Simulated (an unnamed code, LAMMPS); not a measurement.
# Settings and their price: amorphous 63GeO2-24PbO-13Al2O3 (mol %) (115 atoms)

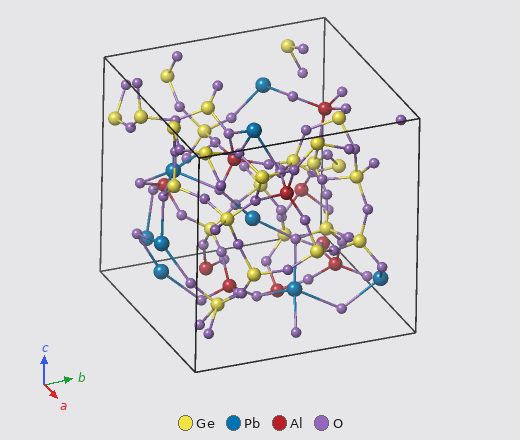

The cell (germanium yellow, lead blue, aluminium red, oxygen purple). Bonds to atoms that aren't drawn are left out. Some periodic images of atoms are drawn too.

Density of this cell: 4.75 g/cm³. The cell holds 115 atoms: 24 Ge, 9 Pb, 10 Al and 72 O. Cell: a = 12.073 Å, b = 12.073 Å, c = 12.073 Å, α = 90.0°, β = 90.0°, γ = 90.0°. 115 atoms (24 Ge, 9 Sr, 10 Al, 72 O) placed at random at 3.86 g/cm³, melted at 5000 K for 10 ps at fixed volume with the Morse and Coulomb pair potential with partial charges (Pedone, Malavasi, Menziani, Cormack and Segre, J. Phys. Chem. B 110, 11780 (2006)). Quenched from 5000 K to 300 K at 300 K/ps and fixed volume, held 10 ps at zero pressure, then minimised at fixed cell. Then Sr was replaced by Pb and the cell scaled by 1.008 (the potential has no terms for the new elements, so the cell is a start for a DFT relaxation).

Geometry: as in the input.

Reference run: Kohn-Sham DFT, PBE, PAW (set soft_2), plane waves (unnamed code), cutoff 420 eV, Γ point, fermi-dirac smearing of 0.025 eV.

| Property | Result |
| --- | --- |
| r.m.s. force component | 0.7984 eV/Å |
| pressure | 3.353 GPa |
| gap (highest filled to lowest empty level) | 1.628 eV |
| SCF cycles | 10 |
| time | 32 s on 4 threads of Intel Xeon at 2.60GHz (Ice Lake), shared host |

Q: Estimate how much each variant changes the results, and its time and memory.
- cutoff 200 eV
- functional r2SCAN (500 eV)
- functional PBEsol

Differences are against the plane-wave reference (Kohn-Sham DFT, PBE, PAW (set soft_2), plane waves), whose r.m.s. force component is 0.798 eV/Å. Energies are set beside the reference only for runs with its functional, potentials and electron count. The program adds a Pulay correction for the finite basis to its stress, so pressure follows the cutoff otherwise than in a code without one. Times are for 4 threads of Intel Xeon at 2.60GHz (Ice Lake), shared host. The reference's time includes ELF and grids, which some other runs skip.

```csv
run,"Δ force, r.m.s. (meV/Å)",share of r.m.s. force (%),Δ energy (meV/atom),Δ pressure (GPa),Δ gap (eV),cycles,time,host memory (GiB)
reference,-,-,-,-,-,10,32 s,2.9
cutoff 200 eV,413,51.7,6798,3.35,-0.0994,12,15 s,1.3
functional r2SCAN (500 eV),167,21.0,-,-5.05,0.299,10,63 s,5.5
functional PBEsol,93.4,11.7,-,-3.69,-0.0281,11,29 s,2.9
```

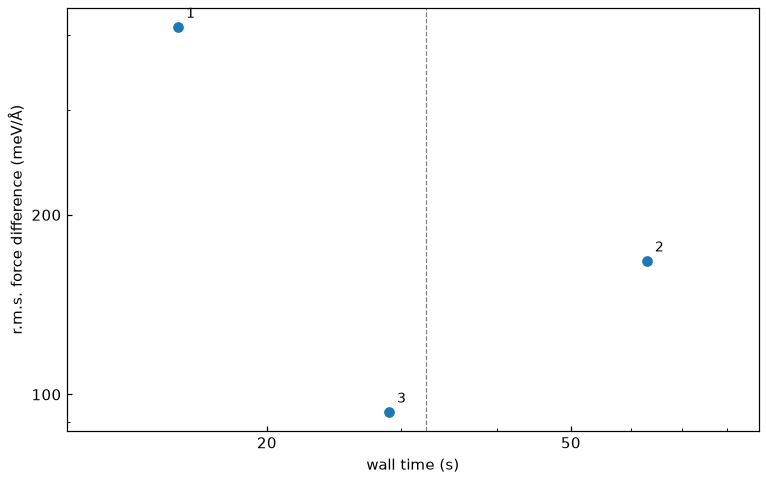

Force difference from the reference against wall time; the dashed line marks the reference's time. Points: 1 cutoff 200 eV; 2 functional r2SCAN (500 eV); 3 functional PBEsol.

Among the changes of functional, dispersion, potentials or spin set against this reference, functional r2SCAN (500 eV) moves the forces most, by 167 meV/Å r.m.s. (21 %). The setting cutoff 200 eV changes forces by 413 meV/Å r.m.s. 

[Logs are printed without paths, hosts, clocks, repeated set-up lines and the standing remarks that a program may print on its own settings, such as how far it seeks lower states.]

[Hosts, paths, dates, database ids (printed as entryN), source tags and the programs' standing remarks are cut or masked in the printed files.]
